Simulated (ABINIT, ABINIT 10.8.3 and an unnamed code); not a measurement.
## CsHgF3 (Pm-3m): Bethe-Salpeter spectra with ABINIT

Wanted: excitons and ε₂ of CsHgF3 (Pm-3m), with cost.

Main program and level: ABINIT 10.8.3 and the unnamed code; LDA and many-body steps on it, plane waves.

**1. The structure**

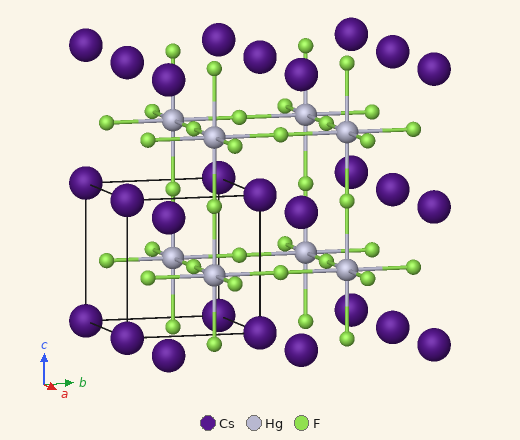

The cell as given, slightly off an axis (caesium purple, mercury light grey, fluorine green). 2×2×2 cells are drawn. Some periodic images of atoms are drawn too.

The cell and positions come from the Crystallography Open Database and are kept as given unless a step says otherwise. Spin-orbit coupling is left out unless a step names it.

**2. Empty states on the mesh, 2×2×2 mesh, 77 bands**

This step: ABINIT 10.8.3; DFT, LDA, plane waves, norm-conserving pseudopotentials.

The sums over transitions need many empty states on a uniform mesh; this step solves for them.

File run.abi:

```
acell 3*1.0 Angstrom
rprim 
  4.570000000000 0.000000000000 0.000000000000
  0.000000000000 4.570000000000 0.000000000000
  0.000000000000 0.000000000000 4.570000000000
ntypat 3
znucl 55 80 9
natom 5
typat 1 2 3 3 3
xred 
  0.000000000000 0.000000000000 0.000000000000
  0.500000000000 0.500000000000 0.500000000000
  0.000000000000 0.500000000000 0.500000000000
  0.500000000000 0.000000000000 0.500000000000
  0.500000000000 0.500000000000 0.000000000000
pp_dirpath "pseudos"
pseudos "Cs.upf, Hg.upf, F.upf"
ecut 36
ngkpt 2 2 2
nshiftk 1
shiftk 0 0 0
kptopt 1
chksymbreak 0
iscf -2
irdden 1
istwfk *1
nband 77
nbdbuf 6
tolwfr 1e-09
nstep 60
prtvol 0
indata_prefix "in"
outdata_prefix "out"
tmpdata_prefix "tmp"
```

Launch:

```bash
OMP_NUM_THREADS=1 mpirun -n 4 abinit run.abi > log
```

Numbers of over 12 decimals in the logs are rounded to 6 here.

What it wrote:

```text
.Version 10.8.3 of ABINIT. v10.8.2 released Aug 2026.

 Symmetries : space group Pm -3 m (#221); Bravais cP (primitive cubic)
[... echo of the input left out ...]
== DATASET  1 ==================================================================
-   mpi_nproc: 4, omp_nthreads: 1 (-1 if OMP is not activated)

--- !DatasetInfo
iteration_state: {dtset: 1, }
dimensions: {natom: 5, nkpt: 4, mband: 77, nsppol: 1, nspinor: 1, nspden: 1, mpw: 6704, }
cutoff_energies: {ecut:  36.0, pawecutdg:  -1.0, }
[...]
1.03716    1.04224    1.04224    1.04224    1.08890    1.08890    1.08890    1.18994
   1.20244    1.20244    1.20244    1.20724    1.20724    1.23559    1.23559    1.23559
   1.23948    1.23948    1.23948    1.27047    1.39948
 prteigrs : prtvol=0 or 1, do not print more k-points.

== END DATASET(S) ==============================================================
================================================================================

 -outvars: echo values of variables after computation  --------
            nband          77
             nkpt           4
          spgroup         221
 [... the other variables as echoed above ...]

 Calculation completed.
```

It took 24 s on 4 MPI ranks of Intel Xeon Platinum 8375C at 2.90GHz (Ice Lake), shared host; peak memory 0.36 GiB.

This step gave:

* gap: 0.4452 eV
* k of the valence top: 0.5, 0.5, 0
* k of the conduction bottom: 0, 0, 0
* least direct gap: 2.582 eV
* k points computed: 4
* lowest point of the top converged band, above the valence top: 28.85 eV

On this mesh the gap is 0.445 eV.

The density comes from a self-consistent run that is not shown.

**3. Screening, 2×2×2 mesh, 71 bands, screening to 98 eV**

The RPA dielectric matrix is built and inverted for each q.

This step: RPA screening on LDA, plane waves, norm-conserving pseudopotentials.

Changes to run.abi since step 2:

```diff
@@ -23,10 +23,11 @@
 chksymbreak 0
-iscf -2
-irdden 1
 istwfk *1
-nband 77
-nbdbuf 6
-tolwfr 1e-09
-nstep 60
-prtvol 0
+occopt 1
+irdwfk 1
+optdriver 3
+nband 71
+ecuteps 3.6
+inclvkb 2
+awtr 1
+symchi 1
 indata_prefix "in"
```

What it wrote:

```text
.Version 10.8.3 of ABINIT. v10.8.2 released Aug 2026.

 Symmetries : space group Pm -3 m (#221); Bravais cP (primitive cubic)
[... echo of the input left out ...]
== DATASET  1 ==================================================================
-   mpi_nproc: 4, omp_nthreads: 1 (-1 if OMP is not activated)

--- !DatasetInfo
iteration_state: {dtset: 1, }
dimensions: {natom: 5, nkpt: 4, mband: 71, nsppol: 1, nspinor: 1, nspden: 1, mpw: 6704, }
cutoff_energies: {ecut:  36.0, pawecutdg:  -1.0, }
[...]
--------------------------------------------------------------------------------
[... chi0 elements left out ...]
 For q-point:  0.000010 0.000020 0.000030
  dielectric constant =   3.3275
  dielectric constant without local fields =   3.5549

  Average fulfillment of the sum rule on Im[epsilon] for q-point    1 :     30.24  [%]
[... wings left out ...]
  q-point number  2        q = ( 0.500000, 0.000000, 0.000000) [r.l.u.]
--------------------------------------------------------------------------------
[... chi0 elements left out ...]
  Average fulfillment of the sum rule on Im[epsilon] for q-point    2 :     39.51  [%]

 [... 2 further q-points ...]
```

Elapsed: 16 s, on 4 MPI ranks; peak memory 0.96 GiB.

This step gave:

```yaml
eps_infinity_with_local_fields_on_this_mesh_along_the_program_s_q_direction: 3.328
the_same_without_local_fields: 3.555
plasma_frequency: 26.88 eV
plane_waves_in_the_screening_matrix: 203
```

Local fields lower ε∞ by 6 %. On a Γ-centred mesh this coarse the value itself is usually too large, while a short band sum pulls it down.

**4. Self-energy, 2×2×2 mesh, 71 bands, screening to 98 eV**

The self-energy is evaluated for the states that the input lists, and the levels follow from it, in one-shot runs by the linearised quasiparticle equation.

This step: G0W0 on LDA, plane waves, norm-conserving pseudopotentials.

Changes to run.abi since step 3:

```diff
@@ -26,8 +26,17 @@
 irdwfk 1
-optdriver 3
+optdriver 4
 nband 71
+gwcalctyp 0
+ecutsigx 36
+symsigma 1
+nkptgw 2
+kptgw 
+  0.5000000000 0.5000000000 0.0000000000
+  0.0000000000 0.0000000000 0.0000000000
+bdgw 
+  23 27
+  23 28
 ecuteps 3.6
-inclvkb 2
-awtr 1
-symchi 1
+irdscr 1
+ppmodel 1
 indata_prefix "in"
```

What it wrote:

```text
.Version 10.8.3 of ABINIT. v10.8.2 released Aug 2026.

 Symmetries : space group Pm -3 m (#221); Bravais cP (primitive cubic)
[... echo of the input left out ...]
== DATASET  1 ==================================================================
-   mpi_nproc: 4, omp_nthreads: 1 (-1 if OMP is not activated)

--- !DatasetInfo
iteration_state: {dtset: 1, }
dimensions: {natom: 5, nkpt: 4, mband: 71, nsppol: 1, nspinor: 1, nspden: 1, mpw: 6704, }
cutoff_energies: {ecut:  36.0, pawecutdg:  -1.0, }
[...]
Band     E0 <VxcDFT>   SigX SigC(E0)      Z dSigC/dE  Sig(E)    E-E0       E
[...]
27   8.932  -8.337  -3.578  -2.948   0.869  -0.151  -6.764   1.573  10.505
       28   8.932  -8.337  -3.578  -2.948   0.869  -0.151  -6.764   1.573  10.505

== END DATASET(S) ==============================================================
================================================================================

 -outvars: echo values of variables after computation  --------
           etotal      0.0000000000E+00
            nband          71
             nkpt           4
          spgroup         221
 [... the other variables as echoed above ...]

 Calculation completed.
```

Wall time 8.3 s (4 MPI ranks); peak memory 0.8 GiB; 32 s of CPU time.

This step gave:

- G0W0 gap on the points computed: 2.569 eV
- starting gap on the mesh: 0.4452 eV
- k of the valence top: 0.5, 0.5, 0
- k of the conduction bottom: 0, 0, 0
- least direct G0W0 gap on the computed points: 5.326 eV

The gap on the mesh goes from 0.45 eV to 2.57 eV, a correction of +2.12 eV.

The gap opens by 2.124 eV; the next steps shift the empty bands rigidly by 2.124 eV. The least direct G0W0 gap is 5.326 eV, so this shift leaves the direct transitions −0.62 eV off.

**5. Excitons**

Optical absorption needs the electron-hole interaction, solved here in a basis of vertical transitions on the mesh.

This step: Bethe-Salpeter equation on LDA with a scissors shift, plane waves, norm-conserving pseudopotentials.

Changes to run.abi since step 4:

```diff
@@ -26,17 +26,17 @@
 irdwfk 1
-optdriver 4
-nband 71
-gwcalctyp 0
-ecutsigx 36
-symsigma 1
-nkptgw 2
-kptgw 
-  0.5000000000 0.5000000000 0.0000000000
-  0.0000000000 0.0000000000 0.0000000000
-bdgw 
-  23 27
-  23 28
+optdriver 99
+bs_calctype 1
+mbpt_sciss 2.124 eV
+bs_loband 12
+nband 27
+bs_exchange_term 1
+bs_coulomb_term 11
+bs_coupling 0
+bs_algorithm 1
+bs_freq_mesh 0 11 0.1 eV
+zcut 0.15 eV
 ecuteps 3.6
+ecutwfn 18
+inclvkb 2
 irdscr 1
-ppmodel 1
 indata_prefix "in"
```

What it wrote:

```text
.Version 10.8.3 of ABINIT. v10.8.2 released Aug 2026.

 Symmetries : space group Pm -3 m (#221); Bravais cP (primitive cubic)
[... echo of the input left out ...]
== DATASET  1 ==================================================================
-   mpi_nproc: 4, omp_nthreads: 1 (-1 if OMP is not activated)

--- !DatasetInfo
iteration_state: {dtset: 1, }
dimensions: {natom: 5, nkpt: 4, mband: 27, nsppol: 1, nspinor: 1, nspden: 1, mpw: 2373, }
cutoff_energies: {ecut:  18.0, pawecutdg:  -1.0, }
electrons: {nelect:   5.00000000E+01, charge:   0.00000000E+00, occopt:   1.00000000E+00, tsmear:   1.00000000E-02, }

 Exciton: Calculation of dielectric properties by solving the Bethe-Salpeter equation
 in frequency domain and reciprocal space on a transitions basis set.
 Based on a program developed by L. Reining, V. Olevano, F. Sottile,
 S. Albrecht, and G. Onida. Incorporated in ABINIT by M. Giantomassi.

.Using double precision arithmetic ; gwpc =  8

[... cell and pseudopotentials left out ...]
--------------------------------------------------------------------------------

 ==== K-mesh for the wavefunctions ====
 Number of points in the irreducible wedge :     4
[... list of points left out ...]
 Together with 48 symmetry operations and time-reversal symmetry
 yields     8 points in the full Brillouin Zone.

 ==== Q-mesh for the screening function ====
 Number of points in the irreducible wedge :     4
[... list of points left out ...]
 Together with 48 symmetry operations and time-reversal symmetry
 yields     8 points in the full Brillouin Zone.

 vcoul_init : cutoff-mode = AUXILIARY_FUNCTION
 q-points for optical limit:   1
     1)      0.000010    0.000020    0.000030
 setmesh: FFT mesh size selected  =    24x   24x   24
          total number of points  =        13824

 ==== Fundamental parameters for the solution of the Bethe-Salpeter equation: ====
 Algorithm: Direct diagonalization.
 Dimension of the v, W matrices,  npweps  = 203
 Cutoff for the wavefunctions,    npwwfn  = 2373
 Number of k-points in the IBZ,   nkibz   = 4
 Highest empty band included,     nband   = 27
 === Spin UP ===
 Number of resonant transitions          224
 Lowest occupied state                   12
 Highest occupied state                  25
 Lowest unoccupied state                 26
 Highest unoccupied state                27
 Minimum frequency [eV]           Emin    =   0.00
 Maximum frequency [eV]           Emax    =  11.00
 Frequency step [eV]              dE      =   0.10
 Lorentzian broadening [eV]       eta     =   0.15
 RPA L0 with KS energies and KS wavefunctions
 Scissors operator energy [eV] =          2.12
 Local fields effects (v term) included
 Excitonic effects (W term) included
 Full W_GG' included
 W is read from an external SCR file
 Resonant-only calculation (Hermitian case)

 Calculating epsilon_Macro(q-->0,w), along the following directions:
 q = (  1.374470  0.000000  0.000000) [r.l.u.]
 q = (  0.000000  1.374470  0.000000) [r.l.u.]
 q = (  0.000000  0.000000  1.374470) [r.l.u.]
 q = (  1.374470  0.000000  0.000000) [r.l.u.]
 q = (  0.000000  1.374470  0.000000) [r.l.u.]
 q = (  0.000000  0.000000  1.374470) [r.l.u.]
 Number of electrons calculated from density =   49.9415; Expected =   50.0000
 average of density, n =  0.077538
 r_s =    1.4548
 omega_plasma =   26.8605 [eV]

. Writing resonant excitonic Hamiltonian on file out_BSR; file size=   0.00 [Gb].
 Direct diagonalization of the resonant excitonic Hamiltonian, Matrix size= 224
. Using LAPACK sequential version.
 Excitonic eigenvalues in eV up to n=   32
   3.46502   3.46509   3.46538   3.72841   3.72857   3.72899   5.03968   5.05395
   5.05397   5.07877   5.08028   5.08115   5.40292   5.40294   5.41865   5.41869
   5.41873   5.60157   5.60159   5.60168   5.70116   5.70118   5.70120   6.06785
   6.18095   6.18098   6.39455   6.39523   6.39624   6.41141   6.41219   6.41285

 First excitonic eigenvalue=    3.47 [eV]
 Last  excitonic eigenvalue=   14.92 [eV]

 GW  direct gap       4.71  0.00 [eV]
 EXC direct gap       3.47  0.00 [eV]
 EXC binding energy   1.24  0.00 [eV]

 Excitonic eigenvalues up to the GW energy gap [eV]
  1 (  3.47  0.00)
  2 (  3.47  0.00)
  3 (  3.47  0.00)
  4 (  3.73  0.00)
  5 (  3.73  0.00)
  6 (  3.73  0.00)

 Macroscopic dielectric function:
 omega [eV] <KS_RPA_nlf>  <GW_RPA_nlf>  <BSE>
   0.0000   2.1952   0.0000   1.7608   0.0000   2.0033   0.0000
   0.1000   2.1964   0.0035   1.7611   0.0007   2.0039   0.0017
   0.2000   2.1998   0.0070   1.7617   0.0013   2.0056   0.0034
   0.3000   2.2056   0.0106   1.7628   0.0020   2.0084   0.0052
   0.4000   2.2139   0.0145   1.7644   0.0027   2.0124   0.0069
   0.5000   2.2247   0.0185   1.7664   0.0034   2.0176   0.0088
   0.6000   2.2384   0.0229   1.7689   0.0041   2.0241   0.0107
   0.7000   2.2550   0.0278   1.7719   0.0049   2.0318   0.0128
   0.8000   2.2750   0.0332   1.7754   0.0056   2.0410   0.0149
   0.9000   2.2987   0.0393   1.7794   0.0064   2.0516   0.0172

 Writing KS-RPA macroscopic dielectric function without local fields to file: out_RPA_NLF_MDF
 Writing GW-RPA macroscopic dielectric function without local fields to file: out_GW_NLF_MDF
 Writing EXC Macroscopic dielectric function to file: out_EXC_MDF

== END DATASET(S) ==============================================================
================================================================================

 -outvars: echo values of variables after computation  --------
           etotal      0.0000000000E+00
            nband          27
             nkpt           4
          spgroup         221
 [... the other variables as echoed above ...]

 Calculation completed.
```

Wall time 11 s (4 MPI ranks); peak memory 0.45 GiB; 43 s of CPU time.

Numbers from this step:

* direct gap of the transition levels: 4.706 eV
* transitions in the window: 224
* first strong exciton (over a fiftieth of the strongest listed): 3.465 eV
* lowest state: 3.465 eV
* binding of the lowest state below the direct gap: 1.241 eV
* Coulomb term of one mesh cell: 1.345 eV

The binding is 0.92 times the screened Coulomb term of one mesh cell (1.34 eV), so it is not shown settled.

The lowest state lies at 3.465 eV, 1.241 eV under the direct gap.

Lines within 3 meV are set at the lowest of them, and the highest group, which the list may cut short, is left out; lines within 3 meV are set at the lowest of them, and the highest group, which the list may cut short, is left out. Lines of the exciton spectrum (strongest = 100):

```csv
position (eV),lines merged,"oscillator strength, relative"
3.465,3,100
3.728,3,0.0
5.040,1,0.0
5.054,2,0.0
5.079,3,46
```

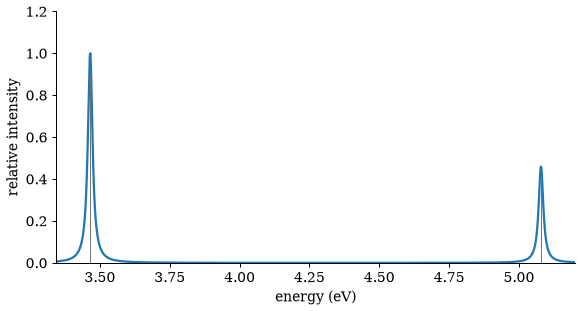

The exciton spectrum, broadened with Lorentzians of width 0.020 eV; bars mark the lines.

The ε₂ has structure finer than the step of the table below, so its rows give means over 0.5 eV, whole bins alone (the curve runs from 0 to 10.9 eV). Peaks (eV: height): BSE 3.50: 6.09, 5.10: 2.96, 7.80: 1.65, 8.80: 1.44; no electron-hole interaction 4.70: 5.71, 6.30: 2.66, 9.10: 1.77, 10.10: 1.73; Kohn-Sham, no shift 2.60: 5.64, 4.20: 2.69, 7.00: 1.74, 8.00: 1.67, 10.60: 1.56.

Mean over the three Cartesian directions of q; broadening 0.15 eV; transition window only. Limits: finite bands, cutoff and mesh; d shell near the gap, gap tends to lie low; no spin-orbit coupling; coarse k mesh; exciton not shown settled in the k mesh. Table of ε₂ by photon energy; means over each step:

| photon energy (eV) | BSE | no electron-hole interaction | Kohn-Sham, no shift |
| --- | --- | --- | --- |
| 0.5 | 0.00889 | 0.00343 | 0.0190 |
| 1.0 | 0.0200 | 0.00729 | 0.0478 |
| 1.5 | 0.0374 | 0.0121 | 0.116 |
| 2.0 | 0.0722 | 0.0190 | 0.448 |
| 2.5 | 0.172 | 0.0300 | 3.33 |
| 3.0 | 0.839 | 0.0506 | 0.984 |
| 3.5 | 3.86 | 0.100 | 0.307 |
| 4.0 | 0.663 | 0.299 | 1.31 |
| 4.5 | 0.379 | 2.58 | 0.846 |
| 5.0 | 1.79 | 1.84 | 0.221 |
| 5.5 | 0.551 | 0.328 | 0.634 |
| 6.0 | 0.263 | 0.833 | 0.673 |
| 6.5 | 0.664 | 1.33 | 0.518 |
| 7.0 | 0.547 | 0.239 | 1.12 |
| 7.5 | 0.679 | 0.511 | 0.538 |
| 8.0 | 0.824 | 0.733 | 1.20 |
| 8.5 | 0.551 | 0.511 | 0.308 |
| 9.0 | 0.818 | 1.07 | 0.291 |
| 9.5 | 0.196 | 0.533 | 0.109 |
| 10.0 | 0.213 | 1.22 | 0.300 |
| 10.5 | 0.103 | 0.408 | 1.13 |

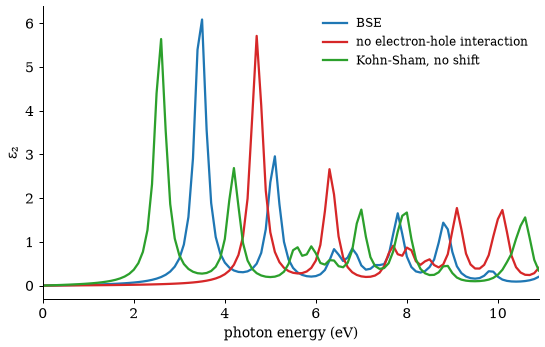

ε₂, plotted against photon energy.

**6. Triplet (no exchange term)**

Changes to run.abi since step 5:

```diff
@@ -29,5 +29,5 @@
 mbpt_sciss 2.124 eV
-bs_loband 12
+bs_loband 18
 nband 27
-bs_exchange_term 1
+bs_exchange_term 0
 bs_coulomb_term 11
@@ -35,3 +35,3 @@
 bs_algorithm 1
-bs_freq_mesh 0 11 0.1 eV
+bs_freq_mesh 0 9 0.05 eV
 zcut 0.15 eV
```

What it wrote:

```text
.Version 10.8.3 of ABINIT. v10.8.2 released Aug 2026.

 Symmetries : space group Pm -3 m (#221); Bravais cP (primitive cubic)
[... echo of the input left out ...]
== DATASET  1 ==================================================================
-   mpi_nproc: 4, omp_nthreads: 1 (-1 if OMP is not activated)

--- !DatasetInfo
iteration_state: {dtset: 1, }
dimensions: {natom: 5, nkpt: 4, mband: 27, nsppol: 1, nspinor: 1, nspden: 1, mpw: 2373, }
cutoff_energies: {ecut:  18.0, pawecutdg:  -1.0, }
electrons: {nelect:   5.00000000E+01, charge:   0.00000000E+00, occopt:   1.00000000E+00, tsmear:   1.00000000E-02, }

 Exciton: Calculation of dielectric properties by solving the Bethe-Salpeter equation
 in frequency domain and reciprocal space on a transitions basis set.
 Based on a program developed by L. Reining, V. Olevano, F. Sottile,
 S. Albrecht, and G. Onida. Incorporated in ABINIT by M. Giantomassi.

.Using double precision arithmetic ; gwpc =  8

[... cell and pseudopotentials left out ...]
--------------------------------------------------------------------------------

 ==== K-mesh for the wavefunctions ====
 Number of points in the irreducible wedge :     4
[... list of points left out ...]
 Together with 48 symmetry operations and time-reversal symmetry
 yields     8 points in the full Brillouin Zone.

 ==== Q-mesh for the screening function ====
 Number of points in the irreducible wedge :     4
[... list of points left out ...]
 Together with 48 symmetry operations and time-reversal symmetry
 yields     8 points in the full Brillouin Zone.

 vcoul_init : cutoff-mode = AUXILIARY_FUNCTION
 q-points for optical limit:   1
     1)      0.000010    0.000020    0.000030
 setmesh: FFT mesh size selected  =    24x   24x   24
          total number of points  =        13824
[...]
average of density, n =  0.077538
 r_s =    1.4548
 omega_plasma =   26.8605 [eV]

. Writing resonant excitonic Hamiltonian on file out_BSR; file size=   0.00 [Gb].
 Direct diagonalization of the resonant excitonic Hamiltonian, Matrix size= 128
. Using LAPACK sequential version.
 Excitonic eigenvalues in eV up to n=   32
   3.44207   3.44216   3.44287   3.70704   3.70723   3.70782   4.46367   4.46370
   5.03840   5.03887   5.03969   5.46182   5.46190   5.46192   5.56620   5.56621
   5.56631   5.79399   5.86067   5.86070   6.24412   6.24413   6.37588   6.37630
   6.37777   6.39458   6.39483   6.39530   6.59139   6.59145   6.59160   6.80387

 First excitonic eigenvalue=    3.44 [eV]
 Last  excitonic eigenvalue=   11.88 [eV]

 GW  direct gap       4.71  0.00 [eV]
 EXC direct gap       3.44  0.00 [eV]
 EXC binding energy   1.26  0.00 [eV]

 Excitonic eigenvalues up to the GW energy gap [eV]
  1 (  3.44  0.00)
  2 (  3.44  0.00)
  3 (  3.44  0.00)
[...]
7 (  4.46  0.00)
  8 (  4.46  0.00)

 Macroscopic dielectric function:
 omega [eV] <KS_RPA_nlf>  <GW_RPA_nlf>  <BSE>
   0.0000   1.9444   0.0000   1.5672   0.0000   1.7672   0.0000
   0.0500   1.9447   0.0016   1.5672   0.0003   1.7673   0.0008
   0.1000   1.9455   0.0033   1.5674   0.0006   1.7677   0.0016
[...]
0.4000   1.9621   0.0137   1.5704   0.0024   1.7755   0.0064
   0.4500   1.9669   0.0156   1.5712   0.0027   1.7778   0.0072

 Writing KS-RPA macroscopic dielectric function without local fields to file: out_RPA_NLF_MDF
 Writing GW-RPA macroscopic dielectric function without local fields to file: out_GW_NLF_MDF
 Writing EXC Macroscopic dielectric function to file: out_EXC_MDF

== END DATASET(S) ==============================================================
================================================================================

 -outvars: echo values of variables after computation  --------
           etotal      0.0000000000E+00
            nband          27
             nkpt           4
          spgroup         221
 [... the other variables as echoed above ...]

 Calculation completed.
```

It took 6.7 s on 4 MPI ranks; peak memory 0.44 GiB; 26 s of CPU time.

The lowest triplet lies at 3.442 eV; without spin-orbit coupling triplets are dark, so no spectrum is read.

[end of part 1 of 3]

[Paths, hosts, dates, memory and timing lines, banners, echoed tables and standing remarks are left out of the program output.]

[Logs are printed without paths, hosts, clocks, repeated set-up lines and the standing remarks that a program may print on its own settings, such as how far it seeks lower states.]

[Runs of the session that timed out or met a known fault of the program may be left out.]

[Hosts, paths, dates, database ids (printed as entryN), source tags and the programs' standing remarks are cut or masked in the printed files.]

[G0W0 gaps are taken among the corrected bands and points alone; a level outside them can change the order at an edge.]

[Where the unnamed code stands beside ABINIT at settings called matched, ABINIT's density can come from a denser mesh and the files from another edition; pairs whose starting gaps differed by over 0.03 eV were left out, so agreement reads better than it is.]
